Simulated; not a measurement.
# Electron–phonon scattering in Tm (P6_3/mmc), part 2 of 3

Aim: how strongly do electrons couple to phonons in Tm (P6_3/mmc), and what resistivity does that give?

DFT PBE, scalar-relativistic, plane waves, norm-conserving pseudopotentials, 4f of the trivalent lanthanide in the core.

So far. Step 2 (Relaxation): The largest force is now zero by symmetry and the largest stress component 0.0037 GPa. Step 3 (Relaxing tightly for phonons): The largest force is now zero by symmetry and the largest stress component 0.0025 GPa, small enough for phonons. The relaxed cell has a = 3.547, c = 5.501 Å (conventional setting).

## 4. Phonons by linear response: q 2×2×2, k 6×6×4

Before any scattering is computed, the phonons show whether the structure is a minimum.

File input.yaml:

```yaml
crystal:
  lattice:
    - [3.547034458, 0.0, 0.0]
    - [-1.773517229, 3.0718219487, 0.0]
    - [0.0, 0.0, 5.5008330469]
  atoms:
    - { symbol: Tm, position: [0.3333333333, 0.6666666667, 0.25] }
    - { symbol: Tm, position: [0.6666666667, 0.3333333333, 0.75] }
kpoints:
  mp_grid: { grid: [6, 6, 4] }
hamiltonian:
  xc: pbe
  pseudopotentials:
    kind: nc
    paw: { Tm: "pseudopotentials/pbe/nc/lanthanide_3plus/Tm.nc.paw" }
scf:
  occupations: { method: methfessel_paxton, width: 0.2 }
output:
  eigenvalues: true
phonons:
  method: dfpt
  qmesh: [2, 2, 2]
  temperatures: { t_max: 1000, t_step: 50 }
  qpath:
    path:
      - [[0.0, 0.0, 0.0], [0.5, 0.0, 0.0], [0.33333333, 0.33333333, 0.0], [0.0, 0.0, 0.0], [0.0, 0.0, 0.5], [0.5, 0.0, 0.5], [0.33333333, 0.33333333, 0.5], [0.0, 0.0, 0.5]]
      - [[0.5, 0.0, 0.5], [0.5, 0.0, 0.0]]
      - [[0.33333333, 0.33333333, 0.5], [0.33333333, 0.33333333, 0.0]]
    npoints: 10
```

Command:

```console
$ dft run input.yaml --threads 4 --pin off --max-ram 10240MiB --backend cpu --events-out ev --progress --plain --runs-dir out
```

Numbers of over 12 decimals in the logs are rounded to 6 here.

Log:

```text
[...]
Crystal: 2 atoms, lattice volume = 59.936 Å³
Basis set: ecut = 680.284656 eV, 2417 PW (Γ), exchange–correlation on 64×64×96 points (8 copies of the dense FFT grid, shifted against one another)
Bands: 15, of which v1, the nominal top of the filled ones, is band 11 counted from 1 (10 counted from 0)
Symmetry: 24 space group operations
k-points: 21 of 144
[...]
SCF iter   1: F=—  HF=-2495.769392 eV  |F-HF|=—  |Δ(HF+E_count)|=         —  Δρ=1.44e-2  dr2=1.78e-1  ethr=3.10e-3  ⟨swp⟩=4.6  Hψ=1369  notcnv=0
[...]
SCF iter   9: F=-2495.733026 eV  HF=-2495.733026 eV  |F-HF|=0.00e0  |Δ(HF+E_count)|=  1.36e-12  S|Δr|=    0.00e0  Δρ=2.30e-8  dr2=2.66e-13  ethr=1.00e-12  ⟨swp⟩=5.2  Hψ=1190  notcnv=0
SCF 1 converged in 9 iterations: F = -2495.733026 eV  dr2 = 2.66e-13
NSCF: frozen V_eff on 21 k-points
[...]
DFPT response loops at q = (0, 0, 0) (fractional): preconditioner auto → Kerker (q_TF=auto, 2.309 Å⁻¹) (partly filled bands, converged f_vac=0.000); β = 1.00, the filter's whole step (`scf.mixing.beta` (0.50) is not read by the response loops under this deck's `scf.mixing.preconditioner`; to damp them name `kerker` or `kerker_dos`, under which they read `scf.mixing.beta`, and type it under 1.00, their step now; both keys bind the ground state too); Broyden in place of MSR1
[...]
SCF converged after 9 iterations
Stability not checked: this state was not tested for a lower state beside it, because cold or Methfessel-Paxton smearing, or corrected tetrahedra, fill the levels in a way that the test cannot read (fill_not_monotonic; see scf.lower_state_search)
Free energy (F): -2495.733026 eV
[...]
Internal energy: -2495.732431 eV  (E = F + TS)
E sigma→0 (E₀):  -2495.732877 eV
Entropy (-TS):   -0.000594 eV (-0.297 meV/atom)
Fermi energy:    10.271832 eV
[...]
--- Band table (eV; the first three rows and the last of 21) ---
  k-point 0: bands = [... 7 lower, -14.8189, 4.5472, 7.9369, 11.1718, 12.2478, 12.2478, 12.7403, 12.9939]
  k-point 1: bands = [... 7 lower, -14.8866, 5.0084, 7.4847, 10.9705, 12.0663, 12.0663, 12.2804, 12.6232]
  k-point 2: bands = [... 7 lower, -14.9218, 6.2077, 6.2077, 11.3811, 11.3811, 12.1438, 12.1438, 12.1438]
  k-point 20: bands = [... 7 lower, -14.9288, 9.6295, 9.6295, 9.7736, 9.7736, 10.6564, 10.6564, 13.4643]
--- Phonons (Γ-DFPT): 2 representative perturbations + reference (Σ response iterations 6) ---
  ASR residual: 8.619e-6 → 0.000e0 eV/Å²; symmetrization residual: 1.767e-14 eV/Å²
  ASR residual per site (eV/Å²): 8.62e-6 8.62e-6
  Γ frequencies (cm⁻¹): 0.00 0.00 0.00 68.19 68.19 123.39
--- Phonons (arbitrary-q DFPT): 4 irreducible q on the 2×2×2 mesh ---
  q = [0.0000, 0.0000, 0.0000] (star 1, of the zone-centre solve; hermiticity 2.25e-15, symmetrization 3.45e-15): -0.00 -0.00 -0.00 68.19 68.19 123.39
  q = [0.0000, 0.0000, -0.5000] (star 1, 2 solved perturbations in 60 linear systems a pass and spin channel, the states on 39 of 144 k-point pairs; hermiticity 1.47e-13, symmetrization 3.42e-8, the responses' own estimated error 6.0e-4 eV/Å²): 51.32 51.32 51.32 51.32 85.90 85.90
  q = [0.0000, -0.5000, 0.0000] (star 3, 3 solved perturbations on 39 of 144 k-point pairs; hermiticity 1.74e-7, symmetrization 5.65e-7, the responses' own estimated error 6.3e-4 eV/Å²): 60.36 70.98 98.56 103.28 105.46 113.61
[...]
sum rule: each row above includes the acoustic sum rule's correction from the zone centre's row sums; it moved no ω² by more than (0.12 cm⁻¹)²
  mesh force constants: q→R imaginary residual 7.89e-18; ASR residual 8.619e-6 → 0.000e0 eV/Å²; symmetrization residual 3.553e-15 eV/Å²
  interpolated dispersion: 93 rows × 6 modes
  density of states and harmonic sums: on the 20×20×12 q-mesh, interpolated from the force constants of a 2×2×2 supercell (no non-analytic term)
  largest difference from the sums on the solved wave vectors: F 9.35e-2 eV, S 1.26e-4 and C_V 3.23e-5 eV/K
  zero-point energy: 0.030240 eV/cell   skipped modes (ω ≤ 0): 3   left out of the sums: 1.04e-4 of the cell's modes: C_V's classical limit lies that fraction below 3 k_B per atom; for a crystal, a wire or a layer, F and S can be off by more, and a phonons.interpolated_qmesh denser along its periods is the remedy for the sampling
```

It took 13 s on 4 threads of Arm Neoverse V2, shared host; peak memory 0.56 GiB; 47 s of CPU time.

In the SCF lines HF is the Harris–Foulkes energy and dr2 the Hartree energy of the density residual, in eV; the loop may stop once dr2 is under the threshold and the program's other checks hold. Hψ counts applications of the Hamiltonian.

This step gave:

```
zero point energy                                                              : 0.03024 eV/cell
share of imaginary modes in the plain interpolation between solved wavevectors : 0
highest frequency, solved or plainly interpolated                              : 123.4 cm⁻¹
Debye temperature (second moment)                                              : 156 K
```

Solved on the 2×2×2 mesh alone; all other wavevectors are interpolated. The phonon branches at the labelled points (cm⁻¹):

```
    point  branch 1  branch 2  branch 3  branch 4  branch 5  branch 6
        Γ         0         0         0        68        68       123
        M        60        71        99       103       106       114
        K        86        96        96        98        98       108
        Γ         0         0         0        68        68       123
        A        51        51        51        51        86        86
        L        72        72        78        78       100       100
        H        69        69        90        90        98        98
        A        51        51        51        51        86        86
jump to L        72        72        78        78       100       100
        M        60        71        99       103       106       114
jump to H        69        69        90        90        98        98
        K        86        96        96        98        98       108
```

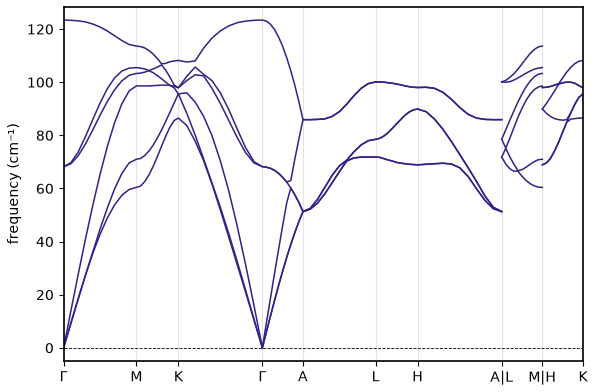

Phonon branches along the path.

Lowest modes at the softest wavevector of the mesh. Modes at q = (0.000, 0.000, 0.500):

```csv
mode,frequency (cm⁻¹)
1,51.3
2,51.3
3,51.3
4,51.3
5,85.9
6,85.9
```

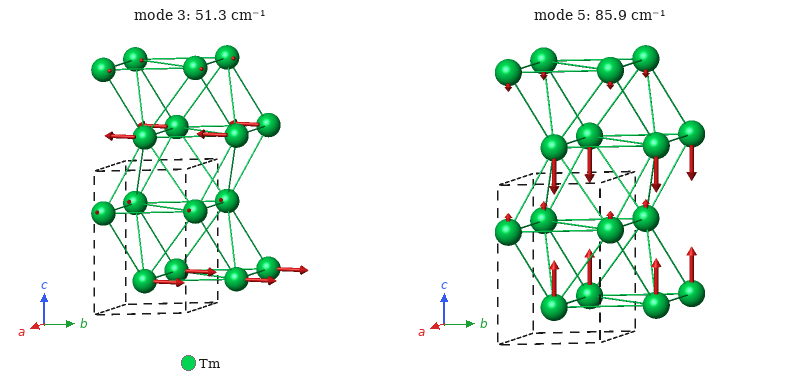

Displacement patterns of modes 3 and 5 at q = (0.000, 0.000, 0.500); arrows are exaggerated. 2×2×2 cells are drawn.

Among the solved wavevectors the lowest mode, translations apart, is 51.3 cm⁻¹, so these are real on this k mesh.

## 5. Coupling and resistivity: q 2×2×2, k 6×6×4, scattering 8×8×8

The cheapest meshes give a first estimate and the cost of a run.

input.yaml, as its differences from that of step 4:

```diff
@@ -29 +29,6 @@
     npoints: 10
+  electrical_resistivity:
+    mesh: [8, 8, 8]
+    temperatures: [20.0, 50.0, 80.0, 100.0, 150.0, 200.0, 273.0, 300.0, 400.0, 500.0, 600.0, 800.0]
+  superconductivity: { mesh: [8, 8, 8], eliashberg_equations: false }
+  electron_occupations: "off"
```

Log:

```text
[...]
Crystal: 2 atoms, lattice volume = 59.936 Å³
Basis set: ecut = 680.284656 eV, 2417 PW (Γ), exchange–correlation on 64×64×96 points (8 copies of the dense FFT grid, shifted against one another)
Bands: 15, of which v1, the nominal top of the filled ones, is band 11 counted from 1 (10 counted from 0)
Symmetry: 24 space group operations
k-points: 21 of 144
[...]
SCF iter   1: F=—  HF=-2495.769392 eV  |F-HF|=—  |Δ(HF+E_count)|=         —  Δρ=1.44e-2  dr2=1.78e-1  ethr=3.10e-3  ⟨swp⟩=4.6  Hψ=1369  notcnv=0
[...]
SCF iter   9: F=-2495.733026 eV  HF=-2495.733026 eV  |F-HF|=0.00e0  |Δ(HF+E_count)|=  1.36e-12  S|Δr|=    0.00e0  Δρ=2.30e-8  dr2=2.66e-13  ethr=1.00e-12  ⟨swp⟩=5.2  Hψ=1190  notcnv=0
SCF 1 converged in 9 iterations: F = -2495.733026 eV  dr2 = 2.66e-13
[...]
SCF iter   1: F=—  HF=-2495.769392 eV  |F-HF|=—  |Δ(HF+E_count)|=         —  Δρ=1.44e-2  dr2=1.78e-1  ethr=3.10e-3  ⟨swp⟩=4.6  Hψ=1369  notcnv=0
[...]
SCF iter   9: F=-2495.733026 eV  HF=-2495.733026 eV  |F-HF|=4.55e-13  |Δ(HF+E_count)|=  1.36e-12  S|Δr|=    0.00e0  Δρ=2.31e-8  dr2=2.73e-13  ethr=1.00e-12  ⟨swp⟩=2.0  Hψ=627  notcnv=0
SCF 2 converged in 9 iterations: F = -2495.733026 eV  dr2 = 2.73e-13
[...]
SCF converged after 9 iterations
[...]
Free energy (F): -2495.733026 eV
[...]
Internal energy: -2495.732431 eV  (E = F + TS)
E sigma→0 (E₀):  -2495.732877 eV
Entropy (-TS):   -0.000594 eV (-0.297 meV/atom)
Fermi energy:    10.271832 eV
[...]
--- Band table (eV; the first three rows and the last of 21) ---
  k-point 0: bands = [... 7 lower, -14.8189, 4.5472, 7.9369, 11.1718, 12.2478, 12.2478, 12.7403, 12.9939]
  k-point 1: bands = [... 7 lower, -14.8866, 5.0084, 7.4847, 10.9705, 12.0663, 12.0663, 12.2804, 12.6232]
  k-point 2: bands = [... 7 lower, -14.9218, 6.2077, 6.2077, 11.3811, 11.3811, 12.1438, 12.1438, 12.1438]
  k-point 20: bands = [... 7 lower, -14.9288, 9.6295, 9.6295, 9.7736, 9.7736, 10.6564, 10.6564, 13.4643]
[...]
ASR residual: 2.045e-5 → 0.000e0 eV/Å²; symmetrization residual: 1.767e-14 eV/Å²
  ASR residual per site (eV/Å²): 2.04e-5 2.04e-5
  Γ frequencies (cm⁻¹): 0.00 0.00 0.00 68.19 68.19 123.39
--- Phonons (arbitrary-q DFPT): 4 irreducible q on the 2×2×2 mesh ---
[...]
interpolated dispersion: 93 rows × 6 modes
[...]
--- Electrical resistivity: potentials and phonons of a 2×2×2 supercell ---
  scattering by harmonic phonons alone, with no dipole-dipole term; scattering by other electrons, impurities, surfaces and spin disorder is left out, and so is spin–orbit coupling
  the resistivity is that of a variational response, whose dependence on the energy is improved iteratively
  at the Fermi level of each mesh (of a tensor a third of its trace):
           mesh   spin    states/(eV spin)  plasma energy (eV)         λ      λ_tr    ħω_log (meV)
          8×8×8                     1.7315              4.1925    0.5516    0.6086           9.465
          4×4×4                     1.8628              3.7978    0.5822    0.6834           9.616
  resistivity on the deck's mesh, µΩ·cm:
     T (K)       trace/3  mesh converged            xx            yy            zz    lowest order   relaxation time
     20.00     2.4364e-1              no     2.8879e-1     2.8879e-1     1.5333e-1       4.0810e-1         2.6843e-1
     50.00      4.3810e0              no      5.1367e0      5.1367e0      2.8695e0        4.8940e0          4.1984e0
     80.00      9.6461e0              no      1.1318e1      1.1318e1      6.3026e0        1.0087e1          9.0819e0
    100.00      1.2959e1              no      1.5205e1      1.5205e1      8.4661e0        1.3421e1          1.2172e1
    150.00      2.0845e1              no      2.4452e1      2.4452e1      1.3632e1        2.1475e1          1.9548e1
    200.00      2.8520e1              no      3.3447e1      3.3447e1      1.8666e1        2.9377e1          2.6736e1
    273.00      3.9696e1              no      4.6557e1      4.6557e1      2.5972e1        4.0937e1          3.7206e1
    300.00      4.3853e1              no      5.1442e1      5.1442e1      2.8677e1        4.5252e1          4.1101e1
    400.00      5.9445e1              no      6.9796e1      6.9796e1      3.8742e1        6.1504e1          5.5706e1
    500.00      7.5357e1              no      8.8585e1      8.8585e1      4.8901e1        7.8215e1          7.0603e1
    600.00      9.1567e1              no      1.0776e2      1.0776e2      5.9182e1        9.5358e1          8.5766e1
    800.00      1.2464e2              no      1.4686e2      1.4686e2      8.0186e1        1.3071e2          1.1663e2
  mean free path at 20 K (of a tensor a third of its trace): 543 nm by what each carries, 442 by the Fermi surface alone
  Hall coefficient in a weak field at 20 K (a third of the trace): -4.558e-11 m³/C (how far it moves between the two finest meshes is not known); by each state's relaxation time: -5.907e-11 m³/C; by a constant relaxation time: -3.390e-11 m³/C
[...]
the resistivity times a path that all electrons share, by the Fermi surface of the deck's mesh alone (a third of the trace): 1.084e-15 Ω·m²
  not converged in the mesh (λ; λ_tr; the resistivity at 20 K by 39.38 %; the resistivity at 50 K by 61.18 %; the resistivity at 80 K by 65.09 %; the resistivity at 100 K by 66.16 %; the resistivity at 150 K by 66.83 %; the resistivity at 200 K by 65.78 %; the resistivity at 273 K by 62.76 %; the resistivity at 300 K by 61.44 %; the resistivity at 400 K by 56.56 %; the resistivity at 500 K by 52.13 %; the resistivity [...]
  vibrations of 8 cells: unjudged by the run; compare a larger repeat
  the changes of the potential over all sites missed a rigid shift's by 0.00 % (the site terms' by 0.00 %)
  between the force constants' wavevectors the phonons are obtained by Fourier interpolation alone: phonons.electron_occupations is off
--- Superconductivity: potentials and phonons of a 2×2×2 supercell ---
  pairing by harmonic phonons, in the closed forms alone; spin fluctuations are left out, and so is spin–orbit coupling
           mesh         λ    ħω_log (meV)  μ* declared at (meV)
          8×8×8    0.5516           9.465               10.067
          4×4×4    0.5822           9.616               10.164
  λ by the species' shares of the modes' patterns: Tm 0.5516
  transition temperature on the deck's mesh (K), isotropic and anisotropic, restricted to the Fermi surface (FSR) and over the full bandwidth (FBW), and the last with the density of states resolved in a narrower window:
        μ*   McMillan   Allen–Dynes      iso. FSR      iso. FBW    aniso. FSR    aniso. FBW  narrow window
      0.08      2.422         2.483             -             -             -             -              -
      0.10      1.917         1.962             -             -             -             -              -
      0.12      1.470         1.501             -             -             -             -              -
      0.13      1.269         1.295             -             -             -             -              -
      0.14      1.084         1.105             -             -             -             -              -
      0.16      0.761         0.775             -             -             -             -              -
      0.20      0.307         0.312             -             -             -             -              -
  not judged without the Eliashberg equations: between neighbouring meshes, the two finest first, λ moves by 5.55 %
  vibrations of 8 cells: unjudged by the run; compare a larger repeat
[...]
```

Wall time 54 s (4 threads); peak memory 0.95 GiB.

Numbers from this step:

| Quantity | Value |
| --- | --- |
| resistivity at 300 K | 43.85 μΩ cm, mean of the axes |
| coupling constant λ | 0.5516 |
| density of states at the Fermi level | 1.731 states/eV a spin and cell |
| log mean phonon energy ħω_log | 9.465 meV |
| transport coupling constant λ_tr | 0.6077, 0.6077, 0.6102 (xx, yy, zz) |
| Drude plasma energy | 3.727, 3.727, 4.994 eV (xx, yy, zz) |
| resistivity times mean free path | 12.97, 12.97, 6.58 × 10⁻¹⁶ Ω m² (xx, yy, zz) |
| second-moment phonon energy ħω₂ | 10.07 meV |
| coupling λ by branch | 0.114, 0.107, 0.0922, 0.0789, 0.0904, 0.0698 (branches by rank of frequency) |

Phonon-limited, linearised Boltzmann equation on a 8x8x8 mesh. The resistivity by temperature; values in μΩ cm:

| temperature (K) | along x | along z |
| --- | --- | --- |
| 20 | 0.289 | 0.153 |
| 50 | 5.14 | 2.87 |
| 80 | 11.3 | 6.30 |
| 100 | 15.2 | 8.47 |
| 150 | 24.4 | 13.6 |
| 200 | 33.5 | 18.7 |
| 273 | 46.6 | 26.0 |
| 300 | 51.4 | 28.7 |
| 400 | 69.8 | 38.7 |
| 500 | 88.6 | 48.9 |
| 600 | 108 | 59.2 |
| 800 | 147 | 80.2 |

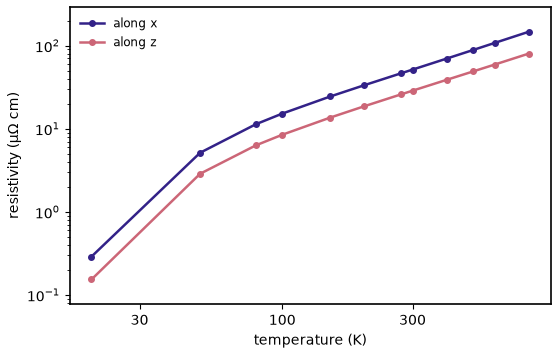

Resistivity against temperature.

By its own test the run is not converged in the mesh. λ = 0.552 and 43.9 μΩ cm at 300 K. The run's own test puts 61 % between its two finest meshes on the component of the resistivity at 300 K that moves most, so it is not converged.

## 6. Resistivity: q 3×3×2, k 9×9×4, scattering 12×12×8

The next rung changes the q mesh, which sets the reach of the force constants and couplings; the k mesh of the density and its response; the scattering mesh, which samples the Fermi surface; the phonon self-energy between the q points, now taken in.

input.yaml, as its differences from that of step 5:

```diff
@@ -9,3 +9,3 @@
 kpoints:
-  mp_grid: { grid: [6, 6, 4] }
+  mp_grid: { grid: [9, 9, 4] }
 hamiltonian:
@@ -21,3 +21,3 @@
   method: dfpt
-  qmesh: [2, 2, 2]
+  qmesh: [3, 3, 2]
   temperatures: { t_max: 1000, t_step: 50 }
@@ -30,5 +30,4 @@
   electrical_resistivity:
-    mesh: [8, 8, 8]
+    mesh: [12, 12, 8]
     temperatures: [20.0, 50.0, 80.0, 100.0, 150.0, 200.0, 273.0, 300.0, 400.0, 500.0, 600.0, 800.0]
-  superconductivity: { mesh: [8, 8, 8], eliashberg_equations: false }
-  electron_occupations: "off"
+  superconductivity: { mesh: [12, 12, 8] }
```

Log:

```text
[...]
Crystal: 2 atoms, lattice volume = 59.936 Å³
Basis set: ecut = 680.284656 eV, 2417 PW (Γ), exchange–correlation on 64×64×96 points (8 copies of the dense FFT grid, shifted against one another)
Bands: 15, of which v1, the nominal top of the filled ones, is band 11 counted from 1 (10 counted from 0)
Symmetry: 24 space group operations
k-points: 36 of 324
[...]
gaps at the Fermi level over the full bandwidth under μ* = 0.1, 0.576 K: 0.244 to 0.486 meV
[...]
not converged in the mesh (λ, the transition temperature): between neighbouring meshes, the two finest first, λ moves by 2.20 % and the anisotropic transition temperature over the full bandwidth at μ* = 0.13 by 7.02 %; converged means that the two finest part by at most 2.00 % and 5.00 %
  vibrations of 18 cells: unjudged by the run; compare a larger repeat
[...]
[key lines of the parts left out:]
SCF converged after 7 iterations
Free energy (F): -2495.724543 eV
Fermi energy:    10.237491 eV
```

Elapsed: 3.4 min, on 4 threads; peak memory 2.2 GiB; 13 min of CPU time.

This step gave:

```
zero point energy                                 : 0.03052 eV/cell
highest frequency, solved or plainly interpolated : 122.3 cm⁻¹
Debye temperature (second moment)                 : 157 K
resistivity at 300 K                              : 49.42 μΩ cm, mean of the axes
coupling constant λ                               : 0.5906
density of states at the Fermi level              : 1.649 states/eV a spin and cell
log mean phonon energy ħω_log                     : 8.798 meV
transport coupling constant λ_tr                  : 0.6572, 0.6572, 0.6722 (xx, yy, zz)
Drude plasma energy                               : 3.581, 3.581, 5.133 eV (xx, yy, zz)
resistivity times mean free path                  : 14.06, 14.06, 6.465 × 10⁻¹⁶ Ω m² (xx, yy, zz)
second-moment phonon energy ħω₂                   : 9.429 meV
coupling λ by branch                              : 0.144, 0.122, 0.0972, 0.0857, 0.082, 0.0597 (branches by rank of frequency)
```

The Eliashberg function α²F has structure finer than the step of the table below, so its rows give means over 1 meV, whole bins alone (the curve runs from 0.058 to 14.8 meV). Peaks (meV: height): α²F 6.7: 0.541, 10.4: 0.398, 12.3: 0.653; α²F tr 6.7: 0.675, 9.8: 0.452, 12.3: 0.798.

Eliashberg function α²F against phonon energy; means over each step:

```csv
phonon energy (meV),α²F,α²F tr
1,5.8e-5,1.0e-5
2,0.00109,3.5e-4
3,0.00475,0.00211
4,0.0123,0.00741
5,0.0285,0.0205
6,0.0830,0.0767
7,0.479,0.586
8,0.336,0.397
9,0.287,0.287
10,0.370,0.416
11,0.318,0.347
12,0.431,0.512
13,0.289,0.345
14,0.0525,0.0502
```

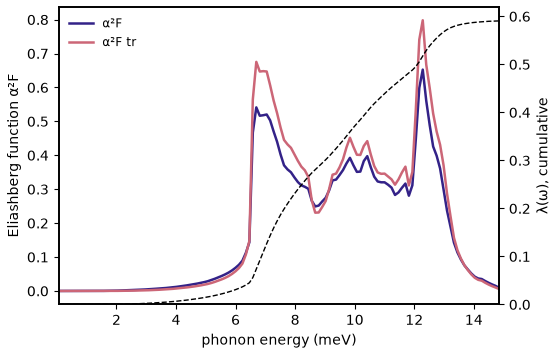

Eliashberg function α²F against phonon energy. The dashed line is the running λ.

Some states were left unconverged by the eigensolver. By its own test the run is not converged in the mesh. λ = 0.591 and 49.4 μΩ cm at 300 K, against 0.552 and 43.9 in the run with q 2×2×2, k 6×6×4, scattering 8×8×8 (+7.1 % and +12.7 %). N(E_F) moves by -4.7 % and the coupling-weighted phonon energy by -6.3 %; λ goes as N/ω², which would give +8.6 % if the matrix elements stayed. The run's own test puts 33 % between its two finest meshes on the component of the resistivity at 300 K that moves most, more than that change.

[end of part 2 of 3]

[Logs are printed without paths, hosts, clocks, repeated set-up lines and the standing remarks that a program may print on its own settings, such as how far it seeks lower states.]

[Hosts, paths, dates, database ids (printed as entryN), source tags and the programs' standing remarks are cut or masked in the printed files.]
